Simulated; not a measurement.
# Quasiparticle gap of PtSe2 (1T monolayer)

How far does one-shot GW move the HSE06 gap of PtSe2 (1T monolayer)?

Program: the unnamed code. Level of theory: HSE06, then G0W0 on it, plane waves, PAW. Results are calculated unless marked as measured.

**The experiments to reproduce.**

- Gap 1.9 ± 0.05 eV: quasiparticle gap from STS, domains aligned with graphene; scanning tunneling spectroscopy; 8.5 K; monolayer (MBE-grown monolayer on epitaxial bilayer graphene, twist angle near 0 deg) on bilayer graphene on SiC(0001) (“Angular dependence of the interlayer coupling at the interface between two dimensional materials 1T-PtSe2 and graphene”, 2023, arxiv:2311.08165).

- Gap 2 ± 0.1 eV: quasiparticle gap of the first layer from STS; scanning tunnelling spectroscopy; 77 K; monolayer (MBE-grown first layer on HOPG) on HOPG (“Precise Layer-Dependent Electronic Structure of MBE-Grown PtSe2”, 2021, arxiv:2105.03334).

- Gap 1.95 ± 0.05 eV: quasiparticle gap of 1 ML from STS, average over islands; scanning tunnelling spectroscopy; monolayer (MBE-grown monolayer islands on bilayer graphene) on bilayer graphene on SiC(0001) (“Atomic-layer controlled THz Spintronic emission from Epitaxially grown Two dimensional PtSe2/ferromagnet heterostructures”, 2023, arxiv:2305.06895).

### 1. The structure

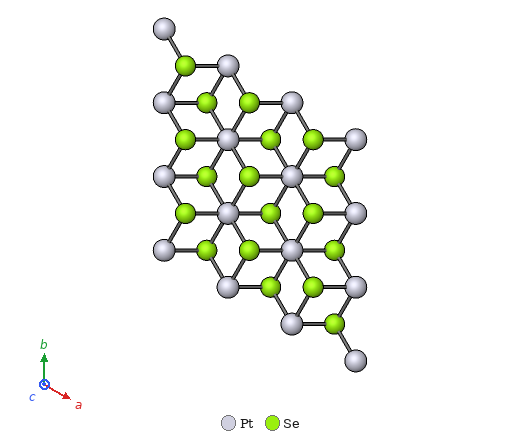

The cell as given, from above (platinum light grey, selenium green). 3×3×1 cells are drawn. Some periodic images of atoms are drawn too.

The cell holds 3 atoms: 1 Pt and 2 Se. Its edges and angles: a = 3.703 Å, b = 3.703 Å, c = 28.400 Å, α = 90.0°, β = 90.0°, γ = 120.0°. Vacuum lies along c.

The structure was relaxed with PBEsol. The runs that relaxed it are not among those shown. Spin-orbit coupling is left out unless a step names it. The Coulomb interaction is cut off across the vacuum.

### 2. The starting point: HSE06

The screened hybrid is the usual rung above semilocal functionals: a quarter of exact exchange, cut off beyond a few ångström.

This step: DFT, HSE06, plane waves, PAW; PAW set soft_1.

Input file input.yaml:

```yaml
crystal:
  lattice:
    - [3.7031659121, 0.0, 0.0]
    - [-1.851582956, 3.2070357543, 0.0]
    - [0.0, 0.0, 28.4]
  atoms:
    - { symbol: Pt, position: [0.0, 0.0, 0.5] }
    - { symbol: Se, position: [0.3333333333, 0.6666666667, 0.5454944555] }
    - { symbol: Se, position: [0.6666666667, 0.3333333333, 0.4545055445] }
  periodic: [true, true, false]
kpoints:
  mp_grid: { grid: [6, 6, 1] }
  band_path:
    path:
      - [0.0, 0.0, 0.0]
      - [0.5, 0.0, 0.0]
      - [0.3333333333, 0.3333333333, 0.0]
      - [0.0333333333, 0.0333333333, 0.0]
      - [0.25, 0.0, 0.0]
      - [0.2, 0.0, 0.0]
    npoints: 1
hamiltonian:
  xc: hse06
  pseudopotentials: { kind: paw, paw: { folder: soft_1 } }
scf:
  occupations: { method: fixed }
  n_extra_bands: 5
  convergence: { dr2_threshold: 1.0e-10 }
output:
  eigenvalues: true
```

On the command line:

```bash
> dft run input.yaml --threads 3 --pin off --max-ram 92160MiB --backend cuda --events-out ev --progress --plain --runs-dir out --devices 1 --max-vram 13GiB
```

Numbers of over 12 decimals in the logs are rounded to 6 here.

The log of the run:

```text
scf.n_extra_bands = 5 over 25 filled bands (N_el = 50.0): the run solves 30 bands
GPUs: using 1 of 1 available (devices: 1).
Engine: dft, x86_64-unknown-linux-gnu
Pseudopotentials: kind: paw
Pseudopotential: Pt, paw, valence charge 18, recommended cutoff 420 eV (normal), soft_1/Pt.paw
Pseudopotential: Se, paw, valence charge 16, recommended cutoff 420 eV (normal), soft_1/Se.paw
Functional definition: HSE06
  parameter a = 0.25
  parameter omega = 0.11/bohr
  exchange = pbe_x - a*pbe_x_sr(omega) + a*exact_x_sr(omega)
  correlation = pbe_c
davidson cushion auto → on  (no smearing: the cushion is to keep the highest requested band from converging to the state above it; pin scf.eigensolver.cushion to override)
device memory: the entry about to start is reckoned to put 3.0 GiB on a device that reports 33.8 GiB free (of which the cap on the GPU budget leaves the run 13.0 GiB)
GPU FFT provider: cuFFT
GPU libraries: cuBLAS 13.8.2, cuFFT 12.4.0, cuSOLVER 12.3.4
Crystal: 3 atoms, lattice volume = 337.284 Å³
Basis set: ecut = 420 eV, 6635 PW (Γ)
Bands: 30, of which v1, the nominal top of the filled ones, is band 25 counted from 1 (24 counted from 0)
Symmetry: 12 space group operations
Space group: P-3m1 (ITA 164), of the structure as read, at distance tolerance 7.0e-5 Å
k-points: 7 of 36
Non-local potential: Pt, projectors of the file, l = 0: 3, l = 1: 2, l = 2: 2, l = 3: 1
Non-local potential: Se, projectors of the file, l = 0: 2, l = 1: 2, l = 2: 3, l = 3: 1
PAW form: soft (Blöchl's): semilocal exchange-correlation on the pseudo side does not see the compensation charge
PAW frozen core: Pt, regenerated for the run's functional, and the local potential with it (the file was generated under x = pbe(κ = 0.804, μ = 0.219515), c = pbe(β = 0.066725))
PAW frozen core: Se, regenerated for the run's functional, and the local potential with it (the file was generated under x = pbe(κ = 0.804, μ = 0.219515), c = pbe(β = 0.066725))
PAW one-centre angular grid: Pt, 590 points (default); XC on 64 Gauss nodes
PAW one-centre angular grid: Se, 590 points (default); XC on 64 Gauss nodes
Initial density: superposition of atomic densities (neutral atoms: chi_scale 0, normalization atom)
Initial wavefunctions: pseudopotential atomic-orbital guess
GPU buffer pool allocated for 120000 grid points (all kernels)
GPU transforms: local potential and band sums: pruned to the plane-wave sphere, on 25×25×192
Functional: x = pbe(κ = 0.804, μ = 0.219515), c = pbe(β = 0.066725), warm-up for x = pbe(κ = 0.804, μ = 0.219515) + 0.25 (exact − pbe) at short range (hse, ω = 0.207870 Å⁻¹), c = pbe(β = 0.066725); HSE06 as pw.x's `hse` composes it (authors' and Libxc's form: `xc: wpbeh`)
iter 1 solved again at ethr=8.94e-3 eV; its pass at ethr=1.00e-1 eV (dr2=4.47e0 eV) is discarded
SCF iter   1: F=—  HF=-23464.899891 eV  |F-HF|=—  |Δ(HF+E_count)|=         —  Δρ=3.50e-2  dr2=4.59e0  ethr=8.94e-3  ⟨swp⟩=8.0  Hψ=1178  notcnv=0
preconditioner: auto → none  [insulator: Δε(μ)=1.879 eV  Ē_g=9.428 eV  n_scr=34 (ndim 8)  ℏωp=9.5 eV  f_vac=0.778]
SCF iter   2: F=—  HF=-23465.684834 eV  |F-HF|=—  |Δ(HF+E_count)|=   7.85e-1  Δρ=3.32e-2  dr2=8.21e0  ethr=8.94e-3  ⟨swp⟩=3.6  Hψ=592  notcnv=0
iter 3 solved again at ethr=7.62e-4 eV; its pass at ethr=8.94e-3 eV (dr2=3.81e-1 eV) is discarded
SCF iter   3: F=—  HF=-23464.107872 eV  |F-HF|=—  |Δ(HF+E_count)|=    1.58e0  Δρ=9.84e-3  dr2=3.78e-1  ethr=7.62e-4  ⟨swp⟩=3.6  Hψ=993  notcnv=0  defer=2
SCF iter   4: F=—  HF=-23464.052899 eV  |F-HF|=—  |Δ(HF+E_count)|=   5.50e-2  Δρ=2.84e-3  dr2=3.13e-2  ethr=7.56e-4  ⟨swp⟩=3.6  Hψ=533  notcnv=0
SCF iter   5: F=—  HF=-23464.046191 eV  |F-HF|=—  |Δ(HF+E_count)|=   6.71e-3  Δρ=7.17e-4  dr2=2.43e-3  ethr=6.26e-5  ⟨swp⟩=4.1  Hψ=535  notcnv=0  defer=1
SCF iter   6: F=-23464.045818 eV  HF=-23464.045914 eV  |F-HF|=9.58e-5  |Δ(HF+E_count)|=   2.77e-4  Δρ=1.51e-4  dr2=1.12e-4  ethr=4.86e-6  ⟨swp⟩=4.1  Hψ=602  notcnv=0  defer=1
SCF 1 stopped early in 6 iterations: F = -23464.045818 eV  dr2 = 1.12e-4
  greatest PAW one-centre occupation: 1.000 electrons in one spin orbital (limit 2), on the Pt atom at site 0 (counted from 0), in its partial waves of l = 0
device memory: the entry about to start is reckoned to put 3.6 GiB on a device that reports 32.8 GiB free (of which the cap on the GPU budget leaves the run 13.0 GiB)
GPU FFT provider: cuFFT
GPU libraries: cuBLAS 13.8.2, cuFFT 12.4.0, cuSOLVER 12.3.4
Initial density: handed on by an earlier stage of this run
Initial wavefunctions: those handed on with the density
GPU buffer pool allocated for 120000 grid points (all kernels)
GPU transforms: local potential and band sums: pruned to the plane-wave sphere, on 25×25×192
Functional: x = pbe(κ = 0.804, μ = 0.219515) + 0.25 (exact − pbe) at short range (hse, ω = 0.207870 Å⁻¹), c = pbe(β = 0.066725); HSE06 as pw.x's `hse` composes it (authors' and Libxc's form: `xc: wpbeh`)
Exchange kernel: α = 0.2500, screened, ω = 0.2079 Å⁻¹, Wigner–Seitz truncation, v(0) = 1046.4881 eV·Å³, q-mesh 6×6×1, nearest image of the exchange supercell L = 22.22 Å, pair-density grid 18×18×128, without the augmentation charges, whose exchange is taken in its separable form by FFT convolution over the k-point mesh (sized by the pseudopotential files, 24×24×192 at the most), smooth part of the exact exchange by density-matrix convolution in up to 6.88 GiB of GPU memory as planned if the GPU has room (build and FFT work areas not counted)
Frozen-core exchange: fock
SCF iter   1: F=—  HF=-23469.225687 eV  |F-HF|=—  |Δ(HF+E_count)|=         —  Δρ=2.79e-3  dr2=1.33e-2  ethr=2.23e-6  ⟨swp⟩=14.0  Hψ=1083  notcnv=0
preconditioner: auto → none  [insulator: Δε(μ)=2.223 eV  Ē_g=10.875 eV  n_scr=34 (ndim 8)  ℏωp=9.5 eV  f_vac=0.782]
SCF iter   2: F=—  HF=-23469.214615 eV  |F-HF|=—  |Δ(HF+E_count)|=   1.11e-2  Δρ=1.10e-3  dr2=3.02e-3  ethr=2.23e-6  ⟨swp⟩=4.0  Hψ=717  notcnv=0
[...]
SCF 2 stopped early in 7 iterations: F = -23469.228713 eV  dr2 = 2.27e-6
hybrid outer 1: dexx = +1.724e-2 eV, tail = 1.70e-4 eV
GPU FFT provider: cuFFT
GPU libraries: cuBLAS 13.8.2, cuFFT 12.4.0, cuSOLVER 12.3.4
GPU buffer pool allocated for 120000 grid points (all kernels)
GPU transforms: local potential and band sums: pruned to the plane-wave sphere, on 25×25×192
Exchange kernel: α = 0.2500, screened, ω = 0.2079 Å⁻¹, Wigner–Seitz truncation, v(0) = 1046.4881 eV·Å³, q-mesh 6×6×1, nearest image of the exchange supercell L = 22.22 Å, pair-density grid 18×18×128, without the augmentation charges, whose exchange is taken in its separable form by FFT convolution over the k-point mesh (sized by the pseudopotential files, 24×24×192 at the most), smooth part of the exact exchange by density-matrix convolution in up to 6.88 GiB of GPU memory as planned if the GPU has room (build and FFT work areas not counted)
Frozen-core exchange: fock
SCF iter   1: F=—  HF=-23469.229202 eV  |F-HF|=—  |Δ(HF+E_count)|=         —  Δρ=4.55e-5  dr2=2.67e-6  ethr=1.70e-6  ⟨swp⟩=3.1  Hψ=471  notcnv=0
preconditioner: auto → none  [insulator: Δε(μ)=2.291 eV  Ē_g=10.888 eV  n_scr=34 (ndim 8)  ℏωp=9.5 eV  f_vac=0.783]
SCF iter   2: F=—  HF=-23469.229206 eV  |F-HF|=—  |Δ(HF+E_count)|=   4.06e-6  Δρ=1.78e-5  dr2=7.13e-7  ethr=4.76e-9  ⟨swp⟩=4.7  Hψ=859  notcnv=0
SCF iter   3: F=—  HF=-23469.229206 eV  |F-HF|=—  |Δ(HF+E_count)|=   9.90e-8  Δρ=7.43e-6  dr2=3.91e-7  ethr=8.41e-10  ⟨swp⟩=3.6  Hψ=641  notcnv=0
SCF iter   4: F=—  HF=-23469.229208 eV  |F-HF|=—  |Δ(HF+E_count)|=   1.96e-6  Δρ=5.08e-6  dr2=8.04e-8  ethr=1.38e-10  ⟨swp⟩=6.4  Hψ=768  notcnv=0  defer=3
SCF iter   5: F=—  HF=-23469.229208 eV  |F-HF|=—  |Δ(HF+E_count)|=   1.97e-8  Δρ=2.09e-6  dr2=1.96e-8  ethr=1.27e-10  ⟨swp⟩=3.1  Hψ=476  notcnv=0  defer=1
SCF iter   6: F=—  HF=-23469.229208 eV  |F-HF|=—  |Δ(HF+E_count)|=   7.15e-8  Δρ=1.63e-6  dr2=8.88e-9  ethr=1.69e-11  ⟨swp⟩=5.9  Hψ=738  notcnv=0  defer=4
iter 7 solved again at ethr=1.00e-12 eV; its pass at ethr=1.57e-11 eV (dr2=5.17e-11 eV) is discarded
SCF iter   7: F=—  HF=-23469.229208 eV  |F-HF|=—  |Δ(HF+E_count)|=   2.04e-9  Δρ=1.34e-7  dr2=4.36e-10  ethr=1.67e-12 (applied; sched 1.00e-12)  ⟨swp⟩=2.6  Hψ=978  notcnv=0
SCF iter   8: F=—  HF=-23469.229208 eV  |F-HF|=—  |Δ(HF+E_count)|=   3.54e-9  Δρ=2.71e-7  dr2=1.06e-10  ethr=2.40e-12 (applied; sched 1.00e-12)  ⟨swp⟩=6.6  Hψ=636  notcnv=0
SCF iter   9: F=-23469.229208 eV  HF=-23469.229208 eV  |F-HF|=1.16e-10  |Δ(HF+E_count)|=  6.55e-11  Δρ=6.43e-8  dr2=4.08e-11  ethr=1.60e-12 (applied; sched 1.00e-12)  ⟨swp⟩=2.0  Hψ=462  notcnv=0
SCF 3 converged in 9 iterations: F = -23469.229208 eV  dr2 = 4.08e-11
hybrid outer 2: dexx = +3.149e-6 eV, tail = 8.44e-8 eV, Δε = 3.93e-3 eV (about 1.42e-4 eV left of the loop's levels)
device memory: the entry about to start is reckoned to put 1.1 GiB on a device that reports 33.1 GiB free (of which the cap on the GPU budget leaves the run 13.0 GiB)
NSCF: frozen V_eff on 6 k-points
hybrid SCF converged: 2 outer / 16 inner (+6 warm-up), last move |dexx| = 3.15e-6 eV, tail = 8.44e-8 eV
Stability not checked: this state was not tested for a lower state beside it, because the functional holds exact exchange (a hybrid, or Hartree-Fock), whose exchange loop this test does not read (fock_operator; see scf.lower_state_search)
Free energy (F): -23469.229209 eV
Frozen-core exchange: fock
Harris-Foulkes:  -23469.229209 eV  (|F-HF|=1.16e-10)
Internal energy: -23469.229209 eV  (E = F + TS)
E sigma→0 (E₀):  -23469.229209 eV
Fermi energy:    -6.176517 eV
--- Per-component energies (eV) ---
  E_band       = -1993.945444
  E_kinetic    = 815.953827
  E_local      = -117383.522919  (includes V_loc(G=0)·N_el)
  E_nonlocal   = -506.095082
  E_hartree    = 58183.008286
  E_xc         = -323.079033
  E_vxc        = -360.152874  (∫ρ·V_xc dr)
  E_exx        = -200.266479  (= α·E_x^exact, valence–valence)
  E_paw        = -13623.904089  (= ΣΔE_a)
  E_vpaw       = -525.613716  (= ΣTr[D̂ρ^β])
  E_aug_tail   = 0.000385  (compensation charges beyond the density's cutoff)
  E_ewald      = 49572.845979
  E_core_change = -4.170082  (= ΣΔE_core)
  E_smearing   = -0.000000  (= −TS)
  E_closure    = 0.000000  (closes the sum)
  Σ components = -23469.229209   (vs F -23469.229209, Δ=-7.28e-12)
--- Band table (eV; the first three rows and the last of 7) ---
  k-point 0: bands = [... 21 lower, -7.8816, -6.7946, -6.1765, -6.1765, -2.4128, -2.4128, -0.8322, -0.3448, ... 1 higher]
  k-point 1: bands = [... 21 lower, -8.6085, -6.6137, -6.3598, -6.3492, -3.8853, -2.7428, -0.1456, 0.0701, ... 1 higher]
  k-point 2: bands = [... 21 lower, -9.0765, -7.9205, -7.3083, -6.9045, -3.7059, -2.7726, -0.2912, 1.1354, ... 1 higher]
  k-point 6: bands = [... 21 lower, -9.6742, -8.6870, -7.6436, -7.6436, -3.6625, -3.6625, 1.0663, 2.8966, ... 1 higher]
  the weakly bound empty levels are not read free of the cell's end (exact_exchange)
```

Run time: 34 s. Hardware: 1 × NVIDIA H100 80GB HBM3 (shared by 6 runs) with 3 threads of AMD EPYC 7R13 (Zen 3), shared host; peak memory 1.6 GiB; 50 s of CPU time.

The column dr2 measures how far the density is from self-consistency, as an energy; F and HF (Harris–Foulkes) agree once it is small.

Numbers from this step:

```yaml
gap: 2.020 eV
valence_top_at: Γ
conduction_bottom_at: k = (0.250, 0.000, 0.000)
least_direct_gap: 2.216 eV
cell_height: 28.40 Å
thickness_between_outer_atoms: 2.584 Å
ionisation_potential_top_face: 6.176 eV
electron_affinity_top_face: 4.156 eV
exact_exchange_fraction: 0.25
```

The gap is indirect, with the least direct gap 0.20 eV higher.

(Continued in part 2 of 2.)

[Paths, hosts, dates, memory and timing lines, banners, echoed tables and standing remarks are left out of the program output.]

[Logs are printed without paths, hosts, clocks, repeated set-up lines and the standing remarks that a program may print on its own settings, such as how far it seeks lower states.]

[Runs of the session that timed out or met a known fault of the program may be left out.]

[Cells called generated may have been cut or substituted from an entry of the Crystallography Open Database or the Materials Project.]

[Hosts, paths, dates, database ids (printed as entryN), source tags and the programs' standing remarks are cut or masked in the printed files.]
